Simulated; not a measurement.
**Bi2Rh: a Rh atom hops into a vacancy**

Aim: the barrier for Rh21 to jump 3.12 Å into the empty Rh site beside it, in a 2×1×1 supercell of Bi2Rh with one Rh atom removed. The band relaxes its own ends first.

Method: DFT PBE, plane waves, PAW, scalar-relativistic, no spin polarisation.

## Step 1: Starting point

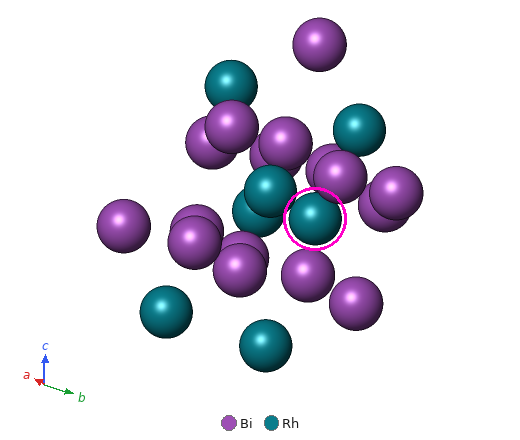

Start, viewed from a free direction; bismuth purple, rhodium blue. Each atom of the cell is drawn once, at one copy chosen for all pictures, so bonds across the cell's faces may be missing. Ringed: Rh21.

The empty site lies at (7.91, 1.38, 5.19) Å, and Rh21 starts at (7.05, 4.39, 5.13) Å. All atoms were shaken by about 0.02 Å to break the symmetry.

Its coordinates follow in the input file.

## Step 2: The band

crystal.atoms is the first end and neb.final_atoms the second, which differs in Rh21 alone.

Contents of input.yaml:

```yaml
crystal:
  lattice:
    - [13.508828, 0.0, 0.0]
    - [-1.916188, 6.776181, 0.0]
    - [-1.317967, -2.246937, 6.582244]
  atoms:
    - { symbol: Bi, position: [0.1201002, 0.68706307, 0.01002719] }
    - { symbol: Bi, position: [0.37546283, 0.30851649, 0.99441767] }
    - { symbol: Bi, position: [0.11629877, 0.16283476, 0.95277584] }
    - { symbol: Bi, position: [0.38500043, 0.8364253, 0.04591802] }
    - { symbol: Bi, position: [0.13700873, 0.06007062, 0.48513748] }
    - { symbol: Bi, position: [0.36141664, 0.93358124, 0.51086137] }
    - { symbol: Bi, position: [0.12991824, 0.54990305, 0.46146968] }
    - { symbol: Bi, position: [0.37226516, 0.45417815, 0.54465534] }
    - { symbol: Rh, position: [0.22712003, 0.90743169, 0.77953211] }
    - { symbol: Rh, position: [0.27266197, 0.09587546, 0.21477133] }
    - { symbol: Rh, position: [0.23106965, 0.46195634, 0.78369518] }
    - { symbol: Rh, position: [0.27130387, 0.53085489, 0.21442169] }
    - { symbol: Bi, position: [0.62244327, 0.68642686, 0.00606878] }
    - { symbol: Bi, position: [0.87642616, 0.31137637, 0.98961682] }
    - { symbol: Bi, position: [0.61529203, 0.16071576, 0.95009882] }
    - { symbol: Bi, position: [0.88216345, 0.82735525, 0.04170159] }
    - { symbol: Bi, position: [0.63969997, 0.06139668, 0.48534406] }
    - { symbol: Bi, position: [0.86354831, 0.93848874, 0.51332395] }
    - { symbol: Bi, position: [0.62708138, 0.54893191, 0.4618432] }
    - { symbol: Bi, position: [0.87238072, 0.4548773, 0.53990137] }
    - { symbol: Rh, position: [0.72644406, 0.90583622, 0.7797548] }
    - { symbol: Rh, position: [0.76976936, 0.09920555, 0.21697646] }
    - { symbol: Rh, position: [0.77562471, 0.54041105, 0.21866779] }
kpoints:
  mp_grid: { grid: [1, 2, 2] }
magnetization:
  spin_polarized: false
scf:
  occupations: { method: cold, width: 0.15 }
hamiltonian:
  pseudopotentials: { kind: paw }
  xc: pbe
basis:
  ecutwfc: 420
neb:
  images: 5
  relax_end_points: true
  climbing: true
  f_tol: 0.05
  max_iterations: 40
  order_check: false
  final_atoms:
    - { symbol: Bi, position: [0.1201002, 0.68706307, 0.01002719] }
    - { symbol: Bi, position: [0.37546283, 0.30851649, 0.99441767] }
    - { symbol: Bi, position: [0.11629877, 0.16283476, 0.95277584] }
    - { symbol: Bi, position: [0.38500043, 0.8364253, 0.04591802] }
    - { symbol: Bi, position: [0.13700873, 0.06007062, 0.48513748] }
    - { symbol: Bi, position: [0.36141664, 0.93358124, 0.51086137] }
    - { symbol: Bi, position: [0.12991824, 0.54990305, 0.46146968] }
    - { symbol: Bi, position: [0.37226516, 0.45417815, 0.54465534] }
    - { symbol: Rh, position: [0.22712003, 0.90743169, 0.77953211] }
    - { symbol: Rh, position: [0.27266197, 0.09587546, 0.21477133] }
    - { symbol: Rh, position: [0.23106965, 0.46195634, 0.78369518] }
    - { symbol: Rh, position: [0.27130387, 0.53085489, 0.21442169] }
    - { symbol: Bi, position: [0.62244327, 0.68642686, 0.00606878] }
    - { symbol: Bi, position: [0.87642616, 0.31137637, 0.98961682] }
    - { symbol: Bi, position: [0.61529203, 0.16071576, 0.95009882] }
    - { symbol: Bi, position: [0.88216345, 0.82735525, 0.04170159] }
    - { symbol: Bi, position: [0.63969997, 0.06139668, 0.48534406] }
    - { symbol: Bi, position: [0.86354831, 0.93848874, 0.51332395] }
    - { symbol: Bi, position: [0.62708138, 0.54893191, 0.4618432] }
    - { symbol: Bi, position: [0.87238072, 0.4548773, 0.53990137] }
    - { symbol: Rh, position: [0.72852507, 0.46589131, 0.7886629] }
    - { symbol: Rh, position: [0.76976936, 0.09920555, 0.21697646] }
    - { symbol: Rh, position: [0.77562471, 0.54041105, 0.21866779] }
```

Command:

```console
dft run input.yaml --threads 4 --pin off --max-ram 8192MiB --backend cpu --events-out ev --progress --plain --runs-dir out
```

Log (excerpt; [...] marks lines left out):

```text
Warning: neb: disabling space-group detection — the band's intermediate images generally break the endpoint symmetry, so no spatial operation reduces the k-mesh or symmetrises the density, except that a semilocal band can use its path's symmetry ahead of convergence; time reversal is [...]
Warning: RAYON_NUM_THREADS=4 ignored (pool sized by the plan → 4); use --threads N
[...]
Pseudopotentials: kind: paw
Pseudopotential: Bi, paw, valence charge 15, recommended cutoff 420 eV (normal), Bi.paw
Pseudopotential: Rh, paw, valence charge 17, recommended cutoff 420 eV (normal), Rh.paw
Functional definition: PBE
[...]
parallel-image band execution: 2 concurrent image workers
NEB image 0
Crystal: 23 atoms, lattice volume = 602.527 Å³
Basis set: ecut = 420 eV, 11781 PW (Γ), exchange–correlation on 192×96×96 points (8 copies of the dense FFT grid, shifted against one another)
Bands: 216, of which v1, the nominal top of the filled ones, is band 180 counted from 1 (179 counted from 0)
Symmetry: 1 space group operations
k-points: 4
[...]
SCF iter   1: F=—  HF=-243168.204950 eV  |F-HF|=—  |Δ(HF+E_count)|=         —  Δρ=5.84e-3  dr2=2.33e-1  ethr=1.77e-3  ⟨swp⟩=5.2  Hψ=3065  notcnv=0  defer=8
[...]
SCF iter  10: F=-243168.189327 eV  HF=-243168.189327 eV  |F-HF|=2.10e-9  |Δ(HF+E_count)|=   3.64e-8  S|Δr|=    0.00e0  Δρ=1.50e-6  dr2=1.73e-8  ethr=2.79e-11  ⟨swp⟩=4.0  Hψ=2589  notcnv=0
[...]
NSCF: frozen V_eff on 4 k-points
NEB image 6
[...]
NSCF: frozen V_eff on 4 k-points
NEB end point (image 0): max|allowed force component| = 6.214e-1 eV/Å (the criterion of neb.relax_end_points is 1.000e-2)
NEB end point (image 6): max|allowed force component| = 8.062e-1 eV/Å (the criterion of neb.relax_end_points is 1.000e-2)
NEB image 0, for its relaxation
[...]
NEB image 0, for its relaxation
[...]
NEB image 0, for its relaxation
[...]
NEB image 0, for its relaxation
[...]
[...]
```

## Step 3: The log goes on

The log, continued (excerpt; [...] marks lines left out):

```text
NEB image 0, for its relaxation
[...]
NEB image 0, for its relaxation
[...]
NEB image 0, for its relaxation
[...]
NEB image 0, for its relaxation
[...]
NEB image 0
[...]
NSCF: frozen V_eff on 4 k-points
NEB end point (image 0): relaxed in 58 SCF iterations, 0.266759 eV lower, largest move of an atom 0.245 Å; not tested for a saddle point
NEB image 6, for its relaxation
[...]
NEB image 6, for its relaxation
[...]
NEB image 6, for its relaxation
[...]
NEB image 6, for its relaxation
[...]
NEB image 6, for its relaxation
[...]
NEB image 6, for its relaxation
[...]
    - { symbol: Bi, position: [0.6412473583707656, 0.74665982902298, -0.005651174306267883] }
    - { symbol: Bi, position: [0.8611802816895285, 0.36094280405349083, 0.9998170985015548] }
    - { symbol: Bi, position: [0.6131590483229155, 0.2103506871435929, 1.0001696049196482] }
    - { symbol: Bi, position: [0.8929611145214537, 0.8942004832317817, 0.07675763653057788] }
    - { symbol: Bi, position: [0.6552129402238813, 0.14444845895975034, 0.5349859983918076] }
    - { symbol: Bi, position: [0.8777895760428953, 1.014524912364757, 0.5348661735241156] }
    - { symbol: Bi, position: [0.58802054520853, 0.5212579533482746, 0.3987682661759196] }
    - { symbol: Bi, position: [0.8765535487980932, 0.5340989481060325, 0.5834087728244428] }
    - { symbol: Rh, position: [0.7545495466471599, 0.7750247575630351, 0.6946930568715249] }
    - { symbol: Rh, position: [0.7772095563945358, 0.1533814376294828, 0.24910424038877652] }
    - { symbol: Rh, position: [0.7718400283994835, 0.6005794994307733, 0.24446845173814957] }
```

Run time: 11 min. Hardware: 4 threads of Intel Xeon Platinum 8488C (Sapphire Rapids), shared host; peak memory 3.7 GiB.

## Step 4: The band, image by image

The 5 inner images lie between the fixed ends 0 and 6. Energy is taken from image 0, and the path length is the program's own coordinate along the band.

```tsv
image	path (Å)	energy (eV)	Rh21 x y z (Å)	band force (eV/Å)
0	0.000	0.0000	7.04 4.45 5.02	-
1	1.111	0.0541	6.96 4.57 5.16	0.003
2	2.223	0.8075	7.27 4.31 4.99	0.017
3*	3.334	1.4045	7.79 3.69 4.57	0.017
4	4.904	0.8991	8.17 2.77 4.63	0.026
5	6.474	0.2048	7.94 1.73 5.19	0.007
6	8.044	-0.0905	7.92 1.24 5.25	-
```

The star marks the climbing image.

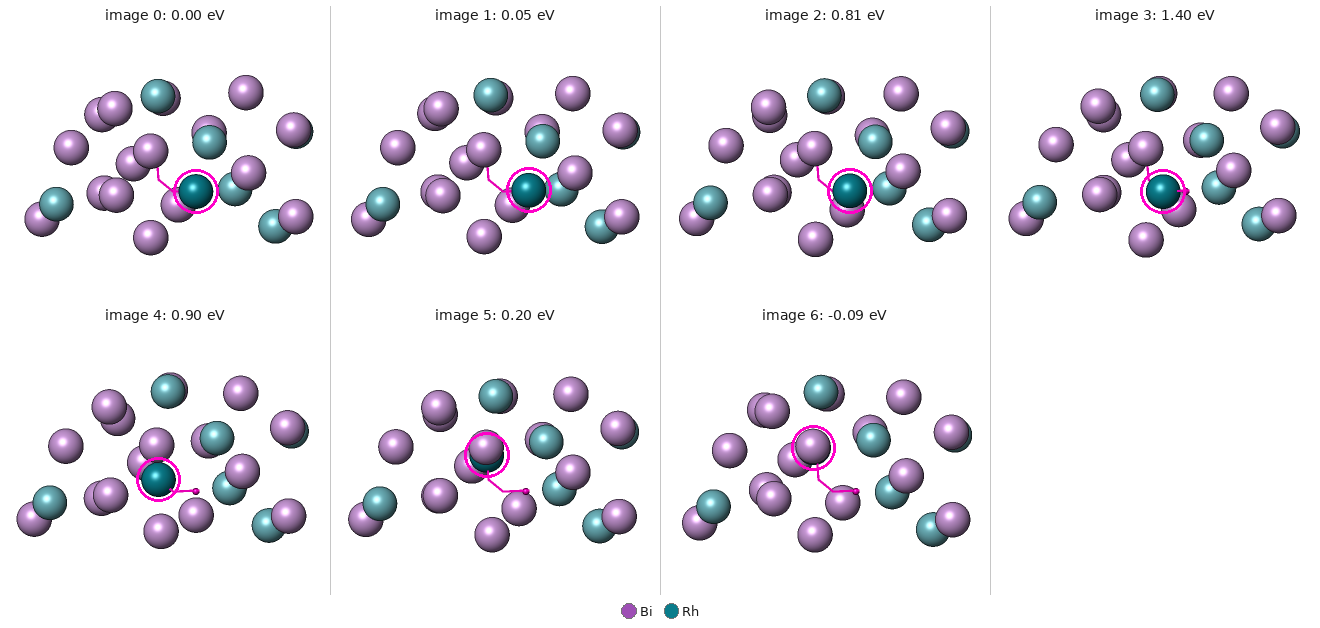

Snapshots along the band, viewed from a free direction. Ringed: Rh21. The magenta line is the track of the ringed atom over the whole band, with dots at its ends. Each atom of the cell is drawn once, at one copy chosen for all pictures, so bonds across the cell's faces may be missing; the others are paled.

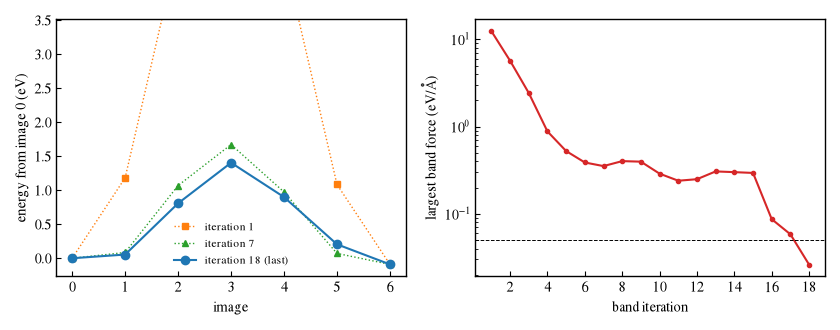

Left: energy of each image for early iterations and the last one (lines only join the points; early values far above the last band run off the scale). Right: the largest band force by iteration, with the threshold dashed.

The top of the band by iteration:

```tsv
iteration	highest image above image 0 (eV)	largest band force (eV/Å)
1	6.7747	12.390
3	2.6752	2.425
5	1.8069	0.524
7	1.6717	0.352
9	1.5857	0.396
11	1.4913	0.239
13	1.4356	0.306
15	1.4102	0.294
17	1.4049	0.058
18	1.4045	0.026
```

The band as a trajectory file:

```xyz
23
Lattice="13.509 0.000 0.000 -1.916 6.776 0.000 -1.318 -2.247 6.582" Properties=species:S:1:pos:R:3 pbc="T T T" image=0 dE=0.0000
Bi    0.292    4.657    0.169
Bi    3.186   -0.076    6.704
Bi   -0.091   -1.013    6.400
Bi    3.510    5.607    0.393
Bi    1.050   -0.623    3.256
Bi    2.336    5.205    3.513
Bi    0.040    2.722    3.153
Bi    3.396    1.865    3.676
Rh    0.247    4.442    5.259
Rh    3.152    0.176    1.530
Rh    1.125    1.331    5.269
Rh    2.324    3.208    1.527
Bi    7.141    4.577    0.001
Bi   10.036   -0.135    6.401
Bi    6.744   -1.047    6.187
Bi   10.265    5.439    0.041
Bi    7.932   -0.610    3.034
Bi    9.225    5.118    3.249
Bi    6.955    2.634    2.955
Bi   10.255    1.768    3.446
Rh    7.037    4.450    5.023
Rh   10.047    0.127    1.288
Rh    9.207    3.097    1.254
23
Lattice="13.509 0.000 0.000 -1.916 6.776 0.000 -1.318 -2.247 6.582" Properties=species:S:1:pos:R:3 pbc="T T T" image=1 dE=0.0541
Bi    0.383    4.488    0.054
Bi    3.251   -0.252    6.532
Bi   -0.005   -1.186    6.259
Bi    3.593    5.429    0.259
Bi    1.151   -0.806    3.129
Bi    2.444    5.023    3.389
Bi    0.115    2.533    3.014
Bi    3.483    1.678    3.545
Rh    0.330    4.253    5.126
Rh    3.250    0.005    1.401
Rh    1.193    1.174    5.136
Rh    2.414    3.036    1.399
Bi    7.066    4.722    0.154
Bi    9.960   -0.008    6.550
Bi    6.694   -0.885    6.322
Bi   10.195    5.592    0.213
Bi    7.838   -0.459    3.184
Bi    9.134    5.269    3.405
Bi    6.839    2.815    3.054
Bi   10.149    1.922    3.603
Rh    6.963    4.565    5.162
Rh    9.967    0.267    1.442
Rh    9.143    3.243    1.406
23
Lattice="13.509 0.000 0.000 -1.916 6.776 0.000 -1.318 -2.247 6.582" Properties=species:S:1:pos:R:3 pbc="T T T" image=2 dE=0.8075
Bi    0.407    4.324    0.054
Bi    3.256   -0.412    6.402
Bi    0.062   -1.331    6.219
Bi    3.623    5.257    0.263
Bi    1.215   -0.963    3.107
Bi    2.496    4.876    3.352
Bi    0.136    2.360    2.940
Bi    3.512    1.516    3.534
Rh    0.367    4.058    5.068
Rh    3.291   -0.134    1.370
Rh    1.191    1.065    5.099
Rh    2.474    2.858    1.384
Bi    7.121    4.923    0.109
Bi    9.767    0.108    6.501
Bi    6.653   -0.801    6.438
Bi   10.248    5.780    0.428
Bi    7.865   -0.381    3.412
Bi    9.183    5.552    3.459
Bi    6.598    2.876    2.817
Bi    9.978    2.191    3.754
Rh    7.272    4.306    4.990
Rh    9.932    0.473    1.551
Rh    9.045    3.418    1.497
23
Lattice="13.509 0.000 0.000 -1.916 6.776 0.000 -1.318 -2.247 6.582" Properties=species:S:1:pos:R:3 pbc="T T T" image=3 dE=1.4045
Bi    0.396    4.288    0.084
Bi    3.230   -0.462    6.374
Bi    0.085   -1.348    6.213
Bi    3.625    5.199    0.272
Bi    1.207   -1.026    3.119
Bi    2.519    4.856    3.347
Bi    0.143    2.320    2.914
Bi    3.471    1.483    3.550
Rh    0.377    3.988    5.048
Rh    3.305   -0.162    1.391
Rh    1.156    1.051    5.090
Rh    2.481    2.810    1.393
Bi    7.239    5.072   -0.037
Bi    9.624    0.199    6.581
Bi    6.562   -0.822    6.583
Bi   10.248    5.887    0.505
Bi    7.869   -0.223    3.521
Bi    9.209    5.673    3.521
Bi    6.419    2.636    2.625
Bi   10.049    2.308    3.840
Rh    7.792    3.691    4.573
Rh    9.877    0.480    1.640
Rh    8.954    3.520    1.609
23
Lattice="13.509 0.000 0.000 -1.916 6.776 0.000 -1.318 -2.247 6.582" Properties=species:S:1:pos:R:3 pbc="T T T" image=4 dE=0.8991
Bi    0.397    4.297    0.004
Bi    3.273   -0.421    6.427
Bi    0.044   -1.336    6.182
Bi    3.649    5.246    0.271
Bi    1.173   -0.980    3.107
Bi    2.543    4.892    3.350
Bi    0.258    2.369    2.929
Bi    3.525    1.481    3.500
Rh    0.401    4.065    5.085
Rh    3.266   -0.176    1.347
Rh    1.212    1.050    5.095
Rh    2.485    2.855    1.346
Bi    7.277    4.928   -0.176
Bi    9.451    0.307    6.425
Bi    6.495   -0.943    6.684
Bi   10.195    5.835    0.649
Bi    7.727    0.121    3.592
Bi    8.869    5.340    3.710
Bi    6.308    3.268    2.755
Bi   10.553    2.196    3.511
Rh    8.166    2.767    4.626
Rh    9.821    0.355    1.658
Rh    8.889    3.401    1.690
23
Lattice="13.509 0.000 0.000 -1.916 6.776 0.000 -1.318 -2.247 6.582" Properties=species:S:1:pos:R:3 pbc="T T T" image=5 dE=0.2048
Bi    0.421    4.363    0.012
Bi    3.280   -0.373    6.409
Bi    0.066   -1.300    6.181
Bi    3.639    5.274    0.254
Bi    1.204   -0.941    3.096
Bi    2.526    4.924    3.342
Bi    0.191    2.406    2.933
Bi    3.523    1.541    3.493
Rh    0.407    4.100    5.057
Rh    3.293   -0.113    1.343
Rh    1.212    1.084    5.075
Rh    2.477    2.904    1.348
Bi    7.133    5.018   -0.059
Bi    9.777    0.171    6.598
Bi    6.560   -0.721    6.509
Bi   10.211    5.843    0.538
Bi    7.716   -0.155    3.207
Bi    8.831    5.413    3.572
Bi    6.644    3.145    3.079
Bi   10.213    2.204    3.606
Rh    7.940    1.726    5.189
Rh    9.861    0.423    1.500
Rh    9.000    3.482    1.496
23
Lattice="13.509 0.000 0.000 -1.916 6.776 0.000 -1.318 -2.247 6.582" Properties=species:S:1:pos:R:3 pbc="T T T" image=6 dE=-0.0905
Bi    0.332    4.614   -0.020
Bi    3.244   -0.107    6.436
Bi   -0.010   -1.060    6.181
Bi    3.574    5.547    0.228
Bi    1.149   -0.652    3.099
Bi    2.447    5.164    3.331
Bi    0.111    2.692    2.935
Bi    3.463    1.821    3.489
Rh    0.335    4.367    5.075
Rh    3.255    0.139    1.349
Rh    1.155    1.339    5.075
Rh    2.395    3.163    1.330
Bi    7.126    4.655    0.074
Bi    9.949   -0.109    6.657
Bi    6.603   -0.992    6.446
Bi   10.229    5.535    0.369
Bi    7.858   -0.660    3.216
Bi    9.079    5.213    3.455
Bi    6.859    2.865    3.226
Bi   10.185    1.813    3.649
Rh    7.917    1.238    5.250
Rh    9.894    0.174    1.426
Rh    9.116    3.157    1.511
```

## Step 5: Outcome

| quantity | value |
| --- | --- |
| relaxation of the ends | 0.267 eV lower, moves up to 0.24 Å; 0.348 eV lower, moves up to 0.27 Å |
| barrier forwards | 1.40 eV |
| barrier backwards | 1.50 eV |
| second end relative to first | -0.091 eV |
| highest image | 3 of 0 to 6, climbing |
| band iterations | 18 |

**Reading.** The barrier from the first end is 1.40 eV, 54 times kT at 300 K. The second end lies 0.09 eV below the first, so the ends are not equivalent, and the barrier differs by direction (1.40 forwards, 1.50 eV back). The input switches the test of curvatures off, so the top was not shown to be a first-order saddle. In 23 atoms the vacancy feels its images, and neither cell size nor mesh was tested. The k-mesh is coarse.
